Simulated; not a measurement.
# MgPd3: unfolded bands

Aim: the bands of MgPd3 unfolded onto the small cell's zone, to see what the superstructure does to them.

Method: DFT, LDA, plane-wave PAW, default files, scalar-relativistic, in the first sound run; inputs show where later runs differ.

**1. The starting structure**

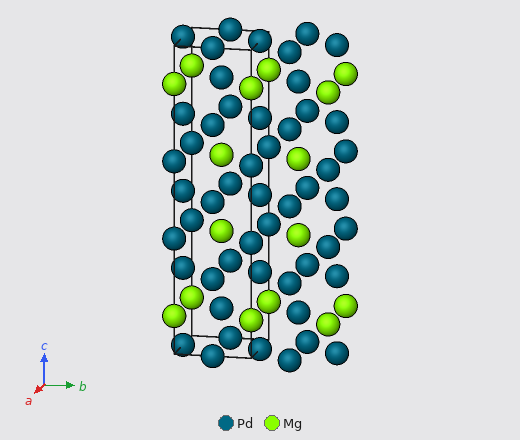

The cell as given, slightly off an axis (palladium blue, magnesium green). 1×2×1 cells are drawn. This picture shows the conventional cell, with its axes. Some periodic images of atoms are drawn too.

Structure file:

```cif
data_structure
_symmetry_space_group_name_H-M 'I4/mmm'
_symmetry_Int_Tables_number 139
_cell_length_a 3.9306
_cell_length_b 3.9306
_cell_length_c 15.7924
_cell_angle_alpha 90.000
_cell_angle_beta 90.000
_cell_angle_gamma 90.000
_cell_volume 243.99
loop_
_atom_site_label
_atom_site_type_symbol
_atom_site_symmetry_multiplicity
_atom_site_Wyckoff_symbol
_atom_site_fract_x
_atom_site_fract_y
_atom_site_fract_z
_atom_site_occupancy
Pd1 Pd 4 e 0.50000 0.50000 0.12533 1
Pd2 Pd 4 d 0.00000 0.50000 0.25000 1
Pd3 Pd 4 c 0.00000 0.50000 0.00000 1
Mg1 Mg 4 e 0.50000 0.50000 0.37643 1
```

**2. Unfolding onto the small cell**

The supercell folds the bands of 8 small cells together. Projecting each state on the small cell's wave vectors undoes that and gives the initial-state part of what angle-resolved photoemission maps, without matrix elements.

input.yaml

```yaml
crystal:
  lattice:
    - [-1.9653027398, 1.9653027398, 7.8962177233]
    - [1.9653027398, -1.9653027398, 7.8962177233]
    - [1.9653027398, 1.9653027398, -7.8962177233]
  atoms:
    - { symbol: Pd, position: [0.62533074, 0.62533074, 0.0] }
    - { symbol: Pd, position: [0.37466926, 0.37466926, 0.0] }
    - { symbol: Pd, position: [0.75, 0.25, 0.5] }
    - { symbol: Pd, position: [0.25, 0.75, 0.5] }
    - { symbol: Pd, position: [0.5, 0.0, 0.5] }
    - { symbol: Pd, position: [0.0, 0.5, 0.5] }
    - { symbol: Mg, position: [0.87642897, 0.87642897, 0.0] }
    - { symbol: Mg, position: [0.12357103, 0.12357103, 0.0] }
kpoints:
  mp_grid: { grid: [12, 12, 12] }
  band_path:
    path:
      - [[0.0, 0.0, 0.0], [0.0, 0.0, 0.5], [0.25, 0.25, 0.25], [0.0, 0.5, 0.0], [0.0, 0.0, 0.0], [0.5, 0.5, -0.5], [0.265487, 0.734513, -0.265487]]
      - [[-0.265487, 0.265487, 0.265487], [0.0, 0.0, 0.0]]
      - [[0.0, 0.0, 0.5], [-0.030974, 0.030974, 0.5]]
      - [[0.5, 0.5, -0.030974], [0.5, 0.5, -0.5]]
    npoints: 5
scf:
  occupations: { method: fermi_dirac, width: 0.05 }
  n_extra_bands: 11
hamiltonian:
  xc: lda
  pseudopotentials: { kind: paw }
output:
  forces: true
  stress: true
  dos:
    projected: true
    de: 0.05
    e_range: [-30, 12]
    nscf_kmesh: { grid: [18, 18, 18] }
  fatbands: true
  eigenstates:
    kpoints:
      - [0.0, 0.0, 0.0]
      - [0.04160492, -0.04160492, 0.04160492]
      - [0.08320983, -0.08320983, 0.08320983]
      - [0.12481475, -0.12481475, 0.12481475]
      - [0.16641967, -0.16641967, 0.16641967]
      - [0.20802458, -0.20802458, 0.20802458]
      # [... 46 more points ...]
      - [0.41604933, -0.41604933, -0.41753133]
      - [0.45765417, -0.45765417, -0.45913617]
    e_range: [-9.0, 4.0]
    unfold: { supercell_matrix: [[3, 1, -2], [1, 3, -2], [-2, -2, 3]] }
```

On the command line:

```console
$ dft run input.yaml --threads 4 --pin off --max-ram 10240MiB --backend cpu --events-out ev --progress --plain --runs-dir out
```

Numbers of over 12 decimals in the logs are rounded to 6 here.

What it wrote:

```text
basis.fft_grid_basis auto: the FFT boxes are laid along the combinations [[1, 0, 1], [0, 1, 1], [0, 0, 1]] of the cell's own vectors, 3.931, 3.931 and 8.371 Å long. The dense box has 27×27×60 points. Along the cell's own vectors, as sized, it would have 60×60×60, 4.94 times as many. Of the 16 symmetry operations that the crystal satisfies within crystal.symmetry.tolerance (time reversal apart; of a slab, those that k [...]
scf.n_extra_bands = 11 over 64 filled bands (N_el = 128.0): the run solves 75 bands
Engine: dft, x86_64-unknown-linux-gnu
Pseudopotentials: kind: paw
Pseudopotential: Pd, paw, valence charge 18, recommended cutoff 420 eV (normal), Pd.paw
Pseudopotential: Mg, paw, valence charge 10, recommended cutoff 420 eV (normal), Mg.paw
Functional definition: SPW92
  exchange = slater_x
  correlation = pw_c
Crystal: 8 atoms, lattice volume = 121.994 Å³
Basis set: ecut = 420 eV, 2415 PW (Γ), FFT grids on a1+a3, a2+a3, a3
Bands: 75, of which v1, the nominal top of the filled ones, is band 64 counted from 1 (63 counted from 0)
Symmetry: 16 space group operations
Space group: I4/mmm (ITA 139), of the structure as read, at distance tolerance 5.0e-5 Å
k-points: 163 of 1728
Non-local potential: Pd, projectors of the file, l = 0: 2, l = 1: 2, l = 2: 2, l = 3: 1
Non-local potential: Mg, projectors of the file, l = 0: 3, l = 1: 2, l = 2: 1
PAW form: soft (Blöchl's): semilocal exchange-correlation on the pseudo side does not see the compensation charge
PAW frozen core: Pd, regenerated for the run's functional, and the local potential with it (the file was generated under x = pbe(κ = 0.804, μ = 0.219515), c = pbe(β = 0.066725))
PAW frozen core: Mg, regenerated for the run's functional, and the local potential with it (the file was generated under x = pbe(κ = 0.804, μ = 0.219515), c = pbe(β = 0.066725))
PAW one-centre angular grid: Pd, 590 points (default); XC on 64 Gauss nodes
PAW one-centre angular grid: Mg, 110 points (default); XC on 64 Gauss nodes
Initial density: superposition of atomic densities (neutral atoms: chi_scale 0, normalization atom), corrected by the library's trained network
Initial wavefunctions: pseudopotential atomic-orbital guess
Functional: x = slater, c = lda
SCF iter   1: F=—  HF=-44874.525580 eV  |F-HF|=—  |Δ(HF+E_count)|=         —  Δρ=1.50e-2  dr2=3.45e-1  ethr=1.77e-3  ⟨swp⟩=5.8  Hψ=43779  notcnv=0  defer=127
preconditioner: auto → Kerker (q_TF=auto, 2.750 Å⁻¹)  [metal: Δε(μ)=0.001 eV  Ē_g=7.299 eV  σ=0.050 eV  W_gap=0.01  n_scr=42 (ndim 8)  ℏωp=26.9 eV  f_vac=0.000  D(μ)=8.36/eV (n_scr^D=80)]
SCF iter   2: F=—  HF=-44874.474762 eV  |F-HF|=—  |Δ(HF+E_count)|=   5.08e-2  Δρ=6.02e-3  dr2=7.60e-2  ethr=2.70e-4  ⟨swp⟩=2.0  Hψ=15236  notcnv=0  defer=592
SCF iter   3: F=—  HF=-44874.463543 eV  |F-HF|=—  |Δ(HF+E_count)|=   1.12e-2  Δρ=1.30e-3  dr2=9.02e-3  ethr=5.94e-5  ⟨swp⟩=1.2  Hψ=11782  notcnv=0  defer=592
SCF iter   4: F=—  HF=-44874.462416 eV  |F-HF|=—  |Δ(HF+E_count)|=   1.13e-3  Δρ=4.39e-4  dr2=8.03e-4  ethr=7.04e-6  ⟨swp⟩=1.2  Hψ=11773  notcnv=0  defer=592
SCF iter   5: F=—  HF=-44874.462262 eV  |F-HF|=—  |Δ(HF+E_count)|=   1.53e-4  Δρ=1.11e-4  dr2=1.89e-5  ethr=6.27e-7  ⟨swp⟩=2.2  Hψ=15912  notcnv=0  defer=592
SCF iter   6: F=—  HF=-44874.462255 eV  |F-HF|=—  |Δ(HF+E_count)|=   7.07e-6  Δρ=3.08e-5  dr2=1.27e-6  ethr=1.48e-8  ⟨swp⟩=2.1  Hψ=18325  notcnv=0  defer=592
SCF iter   7: F=—  HF=-44874.462255 eV  |F-HF|=—  |Δ(HF+E_count)|=   4.02e-7  Δρ=8.80e-6  dr2=1.35e-7  ethr=9.89e-10  ⟨swp⟩=2.3  Hψ=19856  notcnv=0  defer=592
SCF iter   8: F=-44874.462255 eV  HF=-44874.462255 eV  |F-HF|=8.19e-9  |Δ(HF+E_count)|=   4.26e-8  Δρ=2.24e-6  dr2=1.19e-8  ethr=7.81e-11  ⟨swp⟩=8.7  Hψ=44453  notcnv=0
SCF 1 converged in 8 iterations: F = -44874.462255 eV  dr2 = 1.19e-8
  greatest PAW one-centre occupation: 1.000 electrons in one spin orbital (limit 2), on the Mg atom at site 7 (counted from 0), in its partial waves of l = 1
NSCF: frozen V_eff on 49 k-points
NSCF: frozen V_eff on 480 k-points
[...]
SCF converged after 8 iterations
Free energy (F): -44874.462255 eV
Harris-Foulkes:  -44874.462255 eV  (|F-HF|=8.19e-9)
Internal energy: -44874.395052 eV  (E = F + TS)
E sigma→0 (E₀):  -44874.428653 eV
Entropy (-TS):   -0.067203 eV (-8.400 meV/atom)
Fermi energy:    16.041823 eV
--- Per-component energies (eV) ---
  E_band       = -1690.572559
  E_kinetic    = 3241.230783
  E_local      = -14394.236106  (includes V_loc(G=0)·N_el)
  E_nonlocal   = 1529.166636
  E_hartree    = 5665.286444
  E_xc         = -1065.973660
  E_vxc        = -1345.895563  (∫ρ·V_xc dr)
  E_paw        = -22280.677551  (= ΣΔE_a)
  E_vpaw       = -2051.413098  (= ΣTr[D̂ρ^β])
  E_aug_tail   = 0.001132  (compensation charges beyond the density's cutoff)
  E_ewald      = -17573.578092
  E_core_change = 4.385361  (= ΣΔE_core)
  E_smearing   = -0.067203  (= −TS)
  E_closure    = -0.000000  (closes the sum)
  Σ components = -44874.462255   (vs F -44874.462255, Δ=0.00e0)
--- Forces (eV/Å), atoms counted from 1 ---
  atom   1  Pd     0.00000000    -0.00000000     0.03268040
  atom   2  Pd    -0.00000000    -0.00000000    -0.03268040
  atom   3  Pd     0.00000000     0.00000000     0.00000000
  atom   4  Pd    -0.00000000     0.00000000    -0.00000000
  atom   5  Pd    -0.00000000     0.00000000     0.00000000
  atom   6  Pd    -0.00000000    -0.00000000    -0.00000000
  atom   7  Mg     0.00000000    -0.00000000     0.01120222
  atom   8  Mg    -0.00000000    -0.00000000    -0.01120222
  max |Σ_I F_I| component: 5.20e-18 eV/Å
--- Stress (GPa, compression-positive) ---
       -7.954976       0.000000       0.000000
        0.000000      -7.954976      -0.000000
        0.000000      -0.000000      -8.328023
  P = ⅓ Tr σ = -8.0793 GPa (-80.793 kbar)
--- Band table (eV; the first three rows and the last of 163) ---
  k-point 0: bands = [... 60 lower, 15.5539, 15.5539, 15.6856, 16.3371, 16.4060, 18.5627, 20.2456, 20.2456, ... 7 higher]
  k-point 1: bands = [... 60 lower, 15.4230, 15.4656, 15.5944, 16.2013, 16.2156, 18.9375, 19.9178, 19.9707, ... 7 higher]
  k-point 2: bands = [... 60 lower, 15.2470, 15.3036, 15.5184, 16.0204, 16.1136, 19.0106, 19.1871, 19.4043, ... 7 higher]
  k-point 162: bands = [... 60 lower, 16.0716, 16.0716, 16.2145, 16.2920, 16.3371, 16.4060, 18.6374, 18.6374, ... 7 higher]
```

The job ended after 59 s (4 threads of Intel Xeon Platinum 8488C (Sapphire Rapids), shared host; peak memory 2.1 GiB).

In the SCF lines HF is the Harris–Foulkes energy and dr2 the Hartree energy of the density residual, in eV; the loop may stop once dr2 is under the threshold and the program's other checks hold. Hψ counts applications of the Hamiltonian.

Numbers from this step:

```
free energy                                    : -44874.4623 eV
energy at zero smearing                        : -44874.4287 eV
smearing term TS                               : 0.06720 eV
Fermi energy                                   : 16.04 eV
symmetry operations                            : 16
pressure                                       : -8.079 GPa
zero of energy                                 : Fermi level
share of occupied states in no projected shell : 0.0557 of the occupied states in the window
DOS at the Fermi level                         : 8.687 states/eV/cell
```

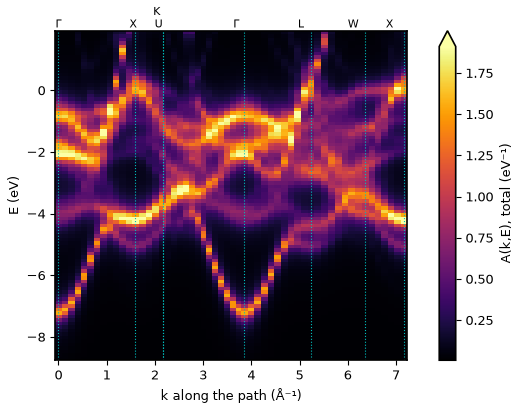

A(k,E), total over k along the path and E. Zero: Fermi level.

The electronic bands at the labelled points (eV, zero at the Fermi level; # counts the bands kept):

```tsv
point	#28	#29	#30	#31	#32	#33	#34	#35
Γ	-0.56	-0.49	-0.49	-0.36	0.29	0.36	2.52	4.20
X	-0.75	-0.40	-0.21	-0.09	0.21	0.24	0.32	0.74
P	-0.76	-0.75	-0.33	-0.21	0.14	0.36	0.74	0.96
N	-1.30	-1.29	-0.71	-0.70	-0.58	-0.01	0.78	1.70
Γ	-0.56	-0.49	-0.49	-0.36	0.29	0.36	2.52	4.20
M	-0.09	0.03	0.03	0.17	0.25	0.29	0.36	2.60
S	-1.29	-1.24	-0.70	-0.69	-0.67	-0.01	1.08	1.54
jump to S0	-1.29	-1.24	-0.70	-0.69	-0.67	-0.01	1.08	1.54
Γ	-0.56	-0.49	-0.49	-0.36	0.29	0.36	2.52	4.20
jump to X	-0.75	-0.40	-0.21	-0.09	0.21	0.24	0.32	0.74
R	-0.75	-0.43	-0.36	-0.08	0.09	0.29	0.41	0.77
jump to G	-0.75	-0.43	-0.36	-0.08	0.09	0.29	0.41	0.77
M	-0.09	0.03	0.03	0.17	0.25	0.29	0.36	2.60
```

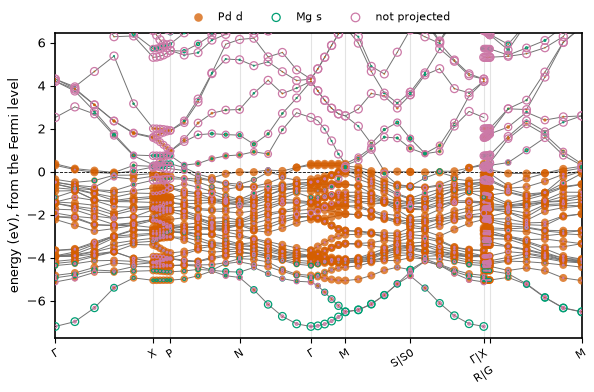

Electronic bands along the path; dots are coloured as in the legend, and their area grows with the weight.

Peaks of A(k,E) at the labelled points: for each region the eleven nearest the zero at most, each over 6 % of that point's highest, and the highest may be left out; weight and spread sum the levels within three half widths or 0.3 eV, so near peaks share levels. Peaks of the spectral function:

```tsv
point	weight on	E (eV)	A (1/eV)	weight near the peak	rms spread of levels (eV)
Γ	total	-7.2	1.575	0.984	0
Γ	total	-3.96	0.754	0.706	0.212
Γ	total	-2.08	2.05	1.71	0.165
Γ	total	-0.84	1.685	1.321	0.171
X	total	-5.06	0.702	0.368	0
X	total	-4.18	2.171	1.403	0.046
X	total	-1.94	0.373	0.304	0.183
X	total	-1.62	0.358	0.305	0.187
X	total	-0.94	0.412	0.212	0.149
X	total	0.02	1.618	1.451	0.171
U	total	-4.48	0.662	0.574	0.247
U	total	-3.66	1.559	1.414	0.208
U	total	-2.8	0.449	0.163	0.115
U	total	-2.08	0.714	0.424	0.127
U	total	-0.98	1.122	1.301	0.324
U	total	-0.42	0.716	1.113	0.367
U	total	-0.06	0.545	0.528	0.207
K	total	-4.26	0.85	1.41	0.253
K	total	-3.76	1.658	1.67	0.328
K	total	-3.28	0.805	1.414	0.286
K	total	-2.48	0.524	0.588	0.289
K	total	-2.08	0.745	0.544	0.231
K	total	-1.24	1.213	1.152	0.208
K	total	0	0.487	0.272	0.102
L	total	-5.04	0.674	0.36	0.017
L	total	-4.4	0.937	0.638	0.1
L	total	-2.66	1.265	1.203	0.258
L	total	-2.26	0.873	1.198	0.305
L	total	-1.64	0.712	0.646	0.322
L	total	-1.04	0.803	0.679	0.257
L	total	-0.08	1.378	1.436	0.198
L	total	0.22	1.516	1.763	0.321
L	total	0.72	0.795	1.087	0.236
W	total	-3.98	1.167	1.143	0.28
W	total	-3.4	1.464	1.846	0.401
W	total	-2.82	0.907	1.272	0.382
W	total	-2.48	1.058	1.02	0.254
W	total	-1.22	1.023	0.738	0.209
W	total	-0.02	0.871	0.516	0
```

The DOS has structure finer than the step of the table below, so its rows give means over 1 eV, whole bins alone (the curve runs from -8.68 to 6.62 eV). Peaks (eV: height): total -4.0: 18.8, -2.6: 18.0, -1.4: 21.5, -1.0: 15.8; Pd 4d -4.0: 17.7, -2.6: 17.0, -1.4: 20.5, -1.0: 14.7; Pd 5p* -0.7: 1.17, 0.8: 1.46, 3.0: 1.66, 6.2: 2.20; Mg 3s -5.0: 1.12, -4.6: 1.12, -2.6: 0.296, 0.2: 0.473; Mg 3p* -0.7: 0.389, 0.8: 0.485, 3.0: 0.553, 6.2: 0.733.

* holds the states left over by the projection beside any projected weight of its own, shared among the starred shells. DOS against E, zero at the Fermi level; means over each step; values in states/eV/cell:

```tsv
E (eV)	total	Pd 4d	Pd 5p*	Mg 3s	Mg 3p*	Pd 5s
-8	0	0	0	0	0	0
-7	0.264	0.00219	0.0131	0.231	0.00411	0.0135
-6	0.912	0.0725	0.0910	0.693	0.0286	0.0272
-5	3.59	2.15	0.340	0.967	0.109	0.0249
-4	14.7	13.6	0.507	0.373	0.163	0.0376
-3	13.0	12.4	0.354	0.163	0.112	0.00494
-2	13.0	12.2	0.500	0.145	0.163	0.00206
-1	14.3	13.2	0.670	0.227	0.221	0.00312
0	5.90	4.75	0.570	0.386	0.189	0.00215
1	2.33	0.565	1.21	0.147	0.403	0.00344
2	2.13	0.290	1.32	0.0828	0.439	0.00259
3	2.14	0.184	1.45	0.0257	0.482	0.00120
4	1.92	0.106	1.34	0.0165	0.448	6.4e-4
5	1.41	0.0495	1.01	0.0108	0.337	3.4e-4
6	2.79	0.0762	1.95	0.122	0.649	0.00152
```

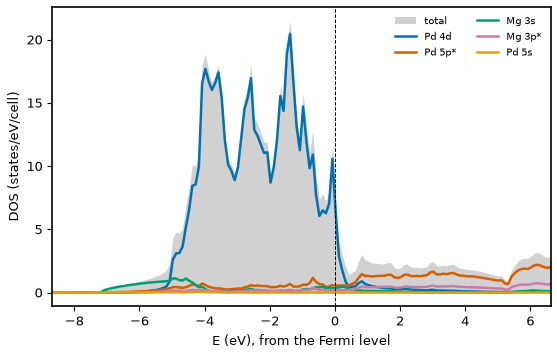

DOS against E.

This run's widths, added to any smearing of the DOS itself: Gaussian 0.15 eV, Lorentzian 0.1 eV plus 0.03 an eV of depth. Table of intensity by binding energy, zero at the Fermi level; values in % of the maximum within 13 eV:

```tsv
binding energy (eV)	21.2 eV	60 eV	1486.7 eV	5950 eV	8047.8 eV
-1	1.14	1.14	1.14	1.15	1.16
0	26.6	26.5	26.6	26.9	27.1
1	74.8	74.7	74.8	75.1	75.2
2	62.8	62.7	62.7	62.9	63.0
3	63.7	63.6	63.7	63.8	63.8
4	81.8	81.7	81.8	82.5	82.9
5	14.8	14.4	14.8	16.6	17.7
6	2.39	2.12	2.42	3.68	4.44
7	0.899	0.807	0.916	1.39	1.69
8	0.423	0.414	0.424	0.466	0.492
```

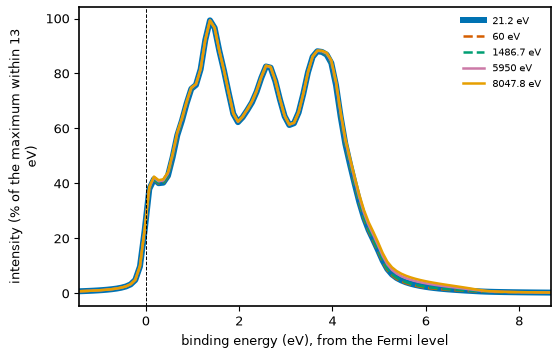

Intensity against binding energy.

Maxima picked by a test of local sharpness, so broad peaks and shoulders can be missing; peaks within 0.45 eV of a curve's cut are left out. Valence peaks, by row:

```tsv
photon energy (eV)	binding energy (eV)	height (% of the maximum within 13 eV)	main shell	its share (%)
21.2	3.7	88.22	Pd 4d	99.68
21.2	2.6	83.11	Pd 4d	99.55
21.2	1.4	100	Pd 4d	99.68
21.2	0.15	41.93	Pd 4d	98.96
60	3.7	88.24	Pd 4d	99.88
60	2.6	83.06	Pd 4d	99.82
60	1.4	100	Pd 4d	99.89
60	0.15	41.76	Pd 4d	99.56
1487	3.7	88.25	Pd 4d	99.7
1487	2.6	83.11	Pd 4d	99.6
1487	1.4	100	Pd 4d	99.73
1487	0.15	41.91	Pd 4d	99.06
5950	3.7	88.39	Pd 4d	98.88
5950	2.6	83.33	Pd 4d	98.68
5950	1.4	100	Pd 4d	99.06
5950	0.15	42.51	Pd 4d	97.01
8048	3.7	88.51	Pd 4d	98.39
8048	2.6	83.46	Pd 4d	98.17
8048	1.4	100	Pd 4d	98.71
8048	0.15	42.83	Pd 4d	95.92
```

The intensity has structure finer than the step of the table below, so its rows give means over 1 eV, whole bins alone (the curve runs from -8.68 to 1.43 eV). Peaks (eV: height): Pd L-beta2 -2.4: 100.0; Mg L2,3 -4.9: 100.0, -0.5: 42.3.

Shapes are the site's partial DOS without matrix elements, which overweights lines from ligand s bands. Table of intensity by emission energy less the core level's binding energy, zero at the Fermi level; means over each step; values in % of the unpolarised maximum:

```tsv
emission energy less the core level's binding energy (eV)	Pd L-beta2	Mg L2,3
-8	8.82	1.69
-7	13.9	24.6
-6	24.9	67.6
-5	48.4	92.9
-4	80.4	40.7
-3	97.2	17.5
-2	98.9	15.7
-1	84.6	23.7
0	52.7	20.3
```

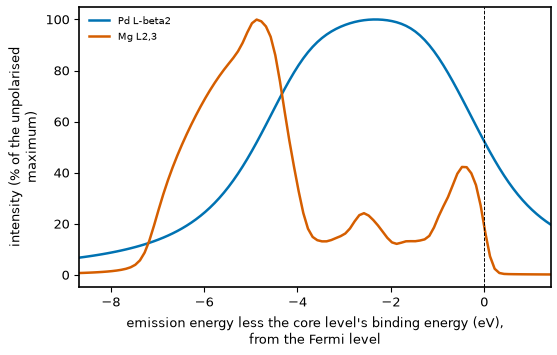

Intensity, plotted against emission energy less the core level's binding energy.

Table of broadened DOS, unweighted empty DOS by E, zero at the Fermi level; read off at these points:

```tsv
E (eV)	broadened DOS, unweighted empty DOS (states/eV/cell)
-0.750	0.00292
-0.500	0.0865
-0.250	0.745
0.000	2.16
0.175	2.64
0.250	2.56
0.500	2.13
0.750	2.30
1.000	2.46
1.250	2.36
1.500	2.29
1.750	2.18
2.000	2.09
2.250	2.09
2.500	2.05
2.750	2.10
3.000	2.20
3.250	2.18
3.500	2.14
3.750	2.04
4.000	1.89
4.250	1.78
4.500	1.65
4.750	1.49
5.000	1.35
5.250	1.42
5.500	1.95
5.750	2.53
6.000	2.85
```

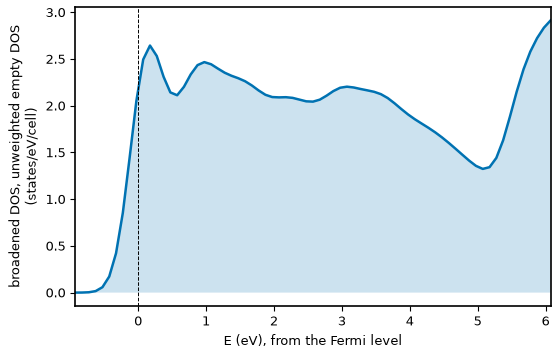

Broadened DOS, unweighted empty DOS against E.

The spectra weight each projected shell by its atomic cross section (Dirac–Hartree–Slater) and angular factor, for linear light with the analyser at 0° from the polarisation. Broadening, on top of any smearing of the DOS itself: a Gaussian of 0.15 eV and a Lorentzian of 0.1 eV plus 0.03 times the binding energy (full widths), Fermi edge at 300 K. Curves are cut 10 eV under the photon energy, above any shell that the free atom's threshold puts out of reach, or at the lower edge of the window: 8.7 eV at 21.2 eV, 8.7 eV at 60 eV, 8.7 eV at 1486.7 eV, 8.7 eV at 5950 eV and 8.7 eV at 8047.8 eV. A star in tables and legends marks shells that hold the states left over by the projection (5.6 % of the filled ones), a stand-in for orbitals that the files don't project on. Dipole terms alone, which is rough above 3 keV; no background, satellites or final-state effects.

Share of each shell in the spectrum's area (%), by photon energy:

```tsv
shell	21.2 eV	60 eV	1486.7 eV	5950 eV	8047.8 eV
Pd 4d	99.0	99.5	99.0	96.8	95.6
Mg 3s	0.7	0.4	0.7	2.1	2.9
```

States with weight above 0.08 nearest the zero at Γ of the zone, within the window kept, -7.2 to 1.9 eV (levels that the program groups as degenerate share a row):

```tsv
E (eV)	weight, total
-4.26	0.16
-4.17	0.08
-3.94	0.32
-3.65	0.14
-2.09	1.09
-1.74	0.62
-0.90	0.62
-0.75	0.45
-0.49	0.14
-0.36	0.09
```

States with weight above 0.08 nearest the zero at X of the zone, within the window kept, -7.2 to 1.9 eV (levels that the program groups as degenerate share a row):

```tsv
E (eV)	weight, total
-4.21	0.81
-4.14	0.42
-4.07	0.10
-1.96	0.17
-1.60	0.11
-0.96	0.17
-0.09	0.36
0.03	0.54
0.29	0.26
0.36	0.24
```

States with weight above 0.08 nearest the zero at U of the zone, within the window kept, -7.2 to 1.9 eV (levels that the program groups as degenerate share a row):

```tsv
E (eV)	weight, total
-2.15	0.13
-2.07	0.23
-1.37	0.09
-1.27	0.18
-1.19	0.13
-0.98	0.14
-0.96	0.29
-0.73	0.14
-0.39	0.26
-0.01	0.22
```

States with weight above 0.08 nearest the zero at K of the zone, within the window kept, -7.2 to 1.9 eV (levels that the program groups as degenerate share a row):

```tsv
E (eV)	weight, total
-3.71	0.50
-3.25	0.26
-2.50	0.15
-2.08	0.34
-1.38	0.16
-1.36	0.15
-1.23	0.33
-1.03	0.24
-0.87	0.23
0.01	0.21
```

At this lattice the functional leaves a pressure of -8.1 GPa, which narrows the bands against the functional's own equilibrium. At the Fermi level the DOS is 8.69 states/eV a cell, and on the broadened curves Pd 4d holds 87 % of the total there.

[end of part 1 of 2]

[Logs are printed without paths, hosts, clocks, repeated set-up lines and the standing remarks that a program may print on its own settings, such as how far it seeks lower states.]

[Hosts, paths, dates, database ids (printed as entryN), source tags and the programs' standing remarks are cut or masked in the printed files.]

[Maps of the electrostatic potential energy from the program leave out the sawtooth potential of an applied field or a dipole correction, so their vacuum need not be flat; work functions include it.]
